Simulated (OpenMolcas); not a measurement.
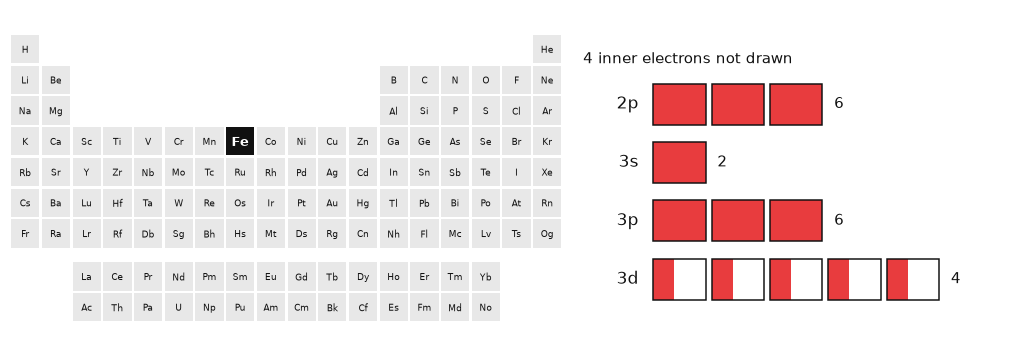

Left, the place of iron in the periodic table; right, the outer shells of the leading configuration of the lowest level: a box for each of the 2l + 1 orbitals, shaded by the share of the shell that is filled, with the electron count at the right.

Multiconfigurational calculation for Fe⁴⁺ (part 1 of 2)

System: Fe⁴⁺, among 6 point charges of −2.2 e at 1.88 Å, tetragonal octahedron (D4h), axial distortion 0.96, whose field is part of the energies.
Method: state-averaged CASSCF, active space 4 electrons in the shell 3d, basis ANO-RCC-VDZP, DKH2 scalar Hamiltonian, spin-orbit coupling by RASSI with atomic mean-field integrals (OpenMolcas).

### Input file
```
&GATEWAY
Coord
1

Fe 0.0 0.0 0.0
Basis=ANO-RCC-VDZP
Group=XYZ
NoMove
AngMom=0.0 0.0 0.0
AMFI
XField
3 Angstrom 0
1.880000 0.000000 0.000000 -2.200000
0.000000 1.880000 0.000000 -2.200000
0.000000 0.000000 1.804800 -2.200000
&SEWARD
&RASSCF
FileOrb=start.orb
Symmetry=1
Spin=5
nActEl=4 0 0
Inactive=3 6
Ras2=5 0
CIRoot=5 5 1
SDav=5
CIMx=300
Iter=120 100
PrWF=0.3
OrbListing=Nothing
MaxOrb=0
>>> COPY $Project.JobIph JOB001
&RASSCF
FileOrb=start.orb
Symmetry=1
Spin=3
nActEl=4 0 0
Inactive=3 6
Ras2=5 0
CIRoot=45 45 1
SDav=45
CIMx=300
Iter=120 100
PrWF=0.3
OrbListing=Nothing
MaxOrb=0
>>> COPY $Project.JobIph JOB002
&RASSCF
FileOrb=start.orb
Symmetry=1
Spin=1
nActEl=4 0 0
Inactive=3 6
Ras2=5 0
CIRoot=50 50 1
SDav=50
CIMx=300
Iter=120 100
PrWF=0.3
OrbListing=Nothing
MaxOrb=0
>>> COPY $Project.JobIph JOB003
&RASSI
NrOfJobIphs=3 5 45 50
1 2 3 4 5
1 2 3 4 5 6 7 8 9 10 11 12 13 14 15 16 17 18 19 20 21 22 23 24 25 26 27
28 29 30 31 32 33 34 35 36 37 38 39 40 41 42 43 44 45
1 2 3 4 5 6 7 8 9 10 11 12 13 14 15 16 17 18 19 20 21 22 23 24 25 26 27
28 29 30 31 32 33 34 35 36 37 38 39 40 41 42 43 44 45 46 47 48 49 50
IphNames
JOB001
JOB002
JOB003
EJob
SpinOrbit
DIPRint=1.0
SOCoupling=1000.0
Subsets=2
Property=9
'ANGMOM' 1 'ANGMOM' 2 'ANGMOM' 3 'MLTPL  1' 1 'MLTPL  1' 2 'MLTPL  1' 3
'AMFI' 1 'AMFI' 2 'AMFI' 3
SOProperty=3
'ANGMOM' 1 'ANGMOM' 2 'ANGMOM' 3
```

The file start.orb holds starting orbitals from an earlier step. A driver script formed the levels outside the program, from RASSI's spin-orbit matrix and the active-space energies, averaged over the components of each term or state.

Command:
```bash
OMP_NUM_THREADS=1 MOLCAS_MEM=1689 MOLCAS_PROJECT=a pymolcas a.inp > a.log  # once for each step of the input, in one work folder
```

### The program's output (extracts)
```
--- SEWARD ---
Basis set label: FE.ANO-RCC...5S4P2D1F.

      Electronic valence basis set:
      ------------------
      Associated Effective Charge  26.000000 au
      Associated Actual Charge     26.000000 au
      Nuclear Model: Point charge

      Shell  nPrim  nBasis  Cartesian Spherical Contaminant
         s      21       5        X
         p      15       4        X
         d      10       2                 X
         f       6       1                 X
                  Relativistic Douglas-Kroll-Hess integrals:
                    - DKH order of Hamiltonian: 2
                    - DKH order of Properties : 0
                  Atomic mean-field integrals
--- RASSCF ---
Wave function specifications:
      -----------------------------

      Number of closed shell electrons          18
      Number of electrons in active shells       4
      Max number of holes in RAS1 space          0
      Max nr of electrons in RAS3 space          0
      Number of inactive orbitals                9
      Number of active orbitals                  5
      Number of secondary orbitals              20
      Spin quantum number                      2.0
      State symmetry                             1
Orbital specifications:
      -----------------------

      Symmetry species                           1   2
                                                ag  au
      Frozen orbitals                            0   0
      Inactive orbitals                          3   6
      Active orbitals                            5   0
      RAS1 orbitals                              0   0
      RAS2 orbitals                              5   0
      RAS3 orbitals                              0   0
      Secondary orbitals                         7  13
      Deleted orbitals                           0   0
      Number of basis functions                 15  19
      Number of CSFs                             5
      Number of root(s) required                 5
      Iter CI   SX   CI       RASSCF       Energy    max ROT     max BLB   max BLB  Level Ln srch  Step   QN
          iter iter root      energy       change     param      element    value   shift minimum  type update
 Nr of preliminary CI iterations:   1
      Total energies have been shifted. Add                -1000.00 au
        1   1    7    0  -281.99043481    0.00E+00  -2.44E-01*   6  12 2 -6.56E-01*  0.00   0.00    SX    NO
        2   1    7    0  -282.55139604   -5.61E-01* -2.33E-02    5  11 2  2.40E-01*  0.35   0.00    SX    NO
        3   1    6    0  -282.56913720   -1.77E-02* -1.34E-02    1  10 2  1.92E-02*  0.27   0.00    SX    NO
        4   1    6    0  -282.57009461   -9.57E-04* -2.73E-03    5  11 2  1.33E-02*  0.29   0.00    SX    NO
        5   1    5    0  -282.57017108   -7.65E-05* -7.85E-04    6  12 2 -2.69E-03*  0.29   0.78    QN   YES
        6   1    5    0  -282.57017797   -6.89E-06* -5.85E-05    5  11 2  1.15E-04*  0.29   1.01    QN   YES
        7   1    5    0  -282.57017798   -1.37E-08* -3.12E-05    4  10 2  2.29E-05   0.29   1.06    QN   YES
        8   1    4    0  -282.57017798   -4.81E-10  -1.02E-05    6  10 1 -4.45E-06   0.29   0.73    QN   YES
      Convergence after  8 iterations
        9   1    4    0  -282.57017798   -8.23E-11  -1.02E-05    6  12 2 -2.34E-07   0.29   0.73    QN   YES
      Natural orbitals and occupation numbers for root  1
      sym 1:   1.000000   0.000000   1.000000   1.000000   1.000000
      Natural orbitals and occupation numbers for root  2
      sym 1:   1.000000   1.000000   1.000000   1.000000   0.000000
      Natural orbitals and occupation numbers for root  3
      sym 1:   1.000000   1.000000   1.000000  -0.000000   1.000000
::    RASSCF root number  1 Total energy:  -1282.58311298
::    RASSCF root number  2 Total energy:  -1282.57552446
::    RASSCF root number  3 Total energy:  -1282.56553468
::    RASSCF root number  4 Total energy:  -1282.56553468
::    RASSCF root number  5 Total energy:  -1282.56118312
--- RASSCF ---
Wave function specifications:
      -----------------------------

      Number of closed shell electrons          18
      Number of electrons in active shells       4
      Max number of holes in RAS1 space          0
      Max nr of electrons in RAS3 space          0
      Number of inactive orbitals                9
      Number of active orbitals                  5
      Number of secondary orbitals              20
      Spin quantum number                      1.0
      State symmetry                             1
Orbital specifications:
      -----------------------

      Symmetry species                           1   2
                                                ag  au
      Frozen orbitals                            0   0
      Inactive orbitals                          3   6
      Active orbitals                            5   0
      RAS1 orbitals                              0   0
      RAS2 orbitals                              5   0
      RAS3 orbitals                              0   0
      Secondary orbitals                         7  13
      Deleted orbitals                           0   0
      Number of basis functions                 15  19
      Number of CSFs                            45
      Number of root(s) required                45
      Iter CI   SX   CI       RASSCF       Energy    max ROT     max BLB   max BLB  Level Ln srch  Step   QN
          iter iter root      energy       change     param      element    value   shift minimum  type update
 Nr of preliminary CI iterations:   1
      Total energies have been shifted. Add                -1000.00 au
        1   1    5    0  -282.38305451    0.00E+00  -1.32E-02    4  11 1 -1.72E-02*  0.28   0.00    SX    NO
        2   1    6    0  -282.38398802   -9.34E-04*  1.55E-03    6  12 2 -1.24E-02*  0.26   0.00    SX    NO
        3   1    6    0  -282.38404062   -5.26E-05*  8.75E-04    6  12 2  1.66E-03*  0.27   0.00    SX    NO
        4   1    6    0  -282.38404460   -3.99E-06* -1.93E-04    6  12 2 -8.40E-04*  0.26   0.00    SX    NO
        5   1    5    0  -282.38404494   -3.37E-07*  5.39E-05    6  12 2  1.97E-04*  0.27   0.77    QN   YES
        6   1    3    0  -282.38404497   -3.28E-08*  1.81E-06    6  12 2 -5.92E-06   0.27   1.01    QN   YES
        7   1    2    0  -282.38404497   -4.12E-11   2.55E-07    6  12 2 -1.18E-06   0.27   1.21    QN   YES
      Convergence after  7 iterations
        8   1    2    0  -282.38404497   -1.36E-12   2.55E-07    5  10 2  3.25E-08   0.27   1.21    QN   YES
      Natural orbitals and occupation numbers for root  1
      sym 1:   1.644470   0.999219   0.999219   0.209228   0.147865
      Natural orbitals and occupation numbers for root  2
      sym 1:   0.995959   1.556464   0.997110   0.347520   0.102948
      Natural orbitals and occupation numbers for root  3
      sym 1:   0.995959   0.997110   1.556464   0.102948   0.347520
::    RASSCF root number  1 Total energy:  -1282.46498213
::    RASSCF root number  2 Total energy:  -1282.46321284
::    RASSCF root number  3 Total energy:  -1282.46321284
::    RASSCF root number  4 Total energy:  -1282.45757073
::    RASSCF root number  5 Total energy:  -1282.45442303
::    RASSCF root number  6 Total energy:  -1282.44967621
::    RASSCF root number  7 Total energy:  -1282.44967621
::    RASSCF root number  8 Total energy:  -1282.44959663
::    RASSCF root number  9 Total energy:  -1282.44788091
::    RASSCF root number 10 Total energy:  -1282.44779814
::    RASSCF root number 11 Total energy:  -1282.44779814
::    RASSCF root number 12 Total energy:  -1282.43760672
::    RASSCF root number 13 Total energy:  -1282.43631580
::    RASSCF root number 14 Total energy:  -1282.43631580
::    RASSCF root number 15 Total energy:  -1282.43582297
::    RASSCF root number 16 Total energy:  -1282.43071342
::    RASSCF root number 17 Total energy:  -1282.43071342
::    RASSCF root number 18 Total energy:  -1282.42815921
::    RASSCF root number 19 Total energy:  -1282.42723357
::    RASSCF root number 20 Total energy:  -1282.41850142
::    RASSCF root number 21 Total energy:  -1282.41835220
::    RASSCF root number 22 Total energy:  -1282.41818788
::    RASSCF root number 23 Total energy:  -1282.41806284
::    RASSCF root number 24 Total energy:  -1282.41806284
::    RASSCF root number 25 Total energy:  -1282.41637069
::    RASSCF root number 26 Total energy:  -1282.41637069
::    RASSCF root number 27 Total energy:  -1282.41354778
::    RASSCF root number 28 Total energy:  -1282.40694061
::    RASSCF root number 29 Total energy:  -1282.40508947
::    RASSCF root number 30 Total energy:  -1282.40508947
--- RASSCF ---
Wave function specifications:
      -----------------------------

      Number of closed shell electrons          18
      Number of electrons in active shells       4
      Max number of holes in RAS1 space          0
      Max nr of electrons in RAS3 space          0
      Number of inactive orbitals                9
      Number of active orbitals                  5
      Number of secondary orbitals              20
      Spin quantum number                      0.0
      State symmetry                             1
Orbital specifications:
      -----------------------

      Symmetry species                           1   2
                                                ag  au
      Frozen orbitals                            0   0
      Inactive orbitals                          3   6
      Active orbitals                            5   0
      RAS1 orbitals                              0   0
      RAS2 orbitals                              5   0
      RAS3 orbitals                              0   0
      Secondary orbitals                         7  13
      Deleted orbitals                           0   0
      Number of basis functions                 15  19
      Number of CSFs                            50
      Number of root(s) required                50
      Iter CI   SX   CI       RASSCF       Energy    max ROT     max BLB   max BLB  Level Ln srch  Step   QN
          iter iter root      energy       change     param      element    value   shift minimum  type update
 Nr of preliminary CI iterations:   1
      Total energies have been shifted. Add                -1000.00 au
        1   1    5    0  -282.29148153    0.00E+00  -6.74E-03    4  11 1 -8.76E-03*  0.26   0.00    SX    NO
        2   1    6    0  -282.29172353   -2.42E-04*  8.17E-04    6  12 2 -6.41E-03*  0.26   0.00    SX    NO
        3   1    6    0  -282.29173760   -1.41E-05*  4.56E-04    6  12 2  8.71E-04*  0.26   0.00    SX    NO
        4   1    5    0  -282.29173868   -1.08E-06* -1.02E-04    6  12 2 -4.43E-04*  0.26   0.00    SX    NO
        5   1    4    0  -282.29173877   -9.24E-08*  2.85E-05    6  12 2  1.04E-04*  0.26   0.77    QN   YES
        6   1    3    0  -282.29173878   -9.12E-09   9.60E-07    6  12 2 -3.25E-06   0.26   1.01    QN   YES
      Convergence after  6 iterations
        7   1    3    0  -282.29173878   -1.39E-11   9.60E-07    6  12 2 -6.33E-07   0.26   1.01    QN   YES
      Natural orbitals and occupation numbers for root  1
      sym 1:   1.513153   0.995542   0.995542   0.067050   0.428713
      Natural orbitals and occupation numbers for root  2
      sym 1:   1.389851   0.999519   0.999519   0.091937   0.519176
      Natural orbitals and occupation numbers for root  3
      sym 1:   0.117308   1.655578   0.903402   1.073103   0.250609
::    RASSCF root number  1 Total energy:  -1282.40576520
::    RASSCF root number  2 Total energy:  -1282.40503465
::    RASSCF root number  3 Total energy:  -1282.40192543
::    RASSCF root number  4 Total energy:  -1282.40192543
::    RASSCF root number  5 Total energy:  -1282.40155362
::    RASSCF root number  6 Total energy:  -1282.39435090
::    RASSCF root number  7 Total energy:  -1282.39292205
::    RASSCF root number  8 Total energy:  -1282.39068778
::    RASSCF root number  9 Total energy:  -1282.39068778
::    RASSCF root number 10 Total energy:  -1282.39057145
::    RASSCF root number 11 Total energy:  -1282.38879968
::    RASSCF root number 12 Total energy:  -1282.38879968
::    RASSCF root number 13 Total energy:  -1282.38789329
::    RASSCF root number 14 Total energy:  -1282.37997422
::    RASSCF root number 15 Total energy:  -1282.37997422
::    RASSCF root number 16 Total energy:  -1282.37837138
::    RASSCF root number 17 Total energy:  -1282.37554279
::    RASSCF root number 18 Total energy:  -1282.37256493
::    RASSCF root number 19 Total energy:  -1282.36236537
::    RASSCF root number 20 Total energy:  -1282.36236537
::    RASSCF root number 21 Total energy:  -1282.36103297
::    RASSCF root number 22 Total energy:  -1282.36066135
::    RASSCF root number 23 Total energy:  -1282.34386192
::    RASSCF root number 24 Total energy:  -1282.33938394
::    RASSCF root number 25 Total energy:  -1282.33535648
::    RASSCF root number 26 Total energy:  -1282.32561631
::    RASSCF root number 27 Total energy:  -1282.32293657
::    RASSCF root number 28 Total energy:  -1282.32293657
::    RASSCF root number 29 Total energy:  -1282.29890076
::    RASSCF root number 30 Total energy:  -1282.29890076
```

(Continued in part 2.) Outcome of the run: converged.

The OpenMolcas run behind this took 13 s (wall time) on one thread of AMD EPYC 9R45 (Zen 5). The host was shared, so the time is rough.
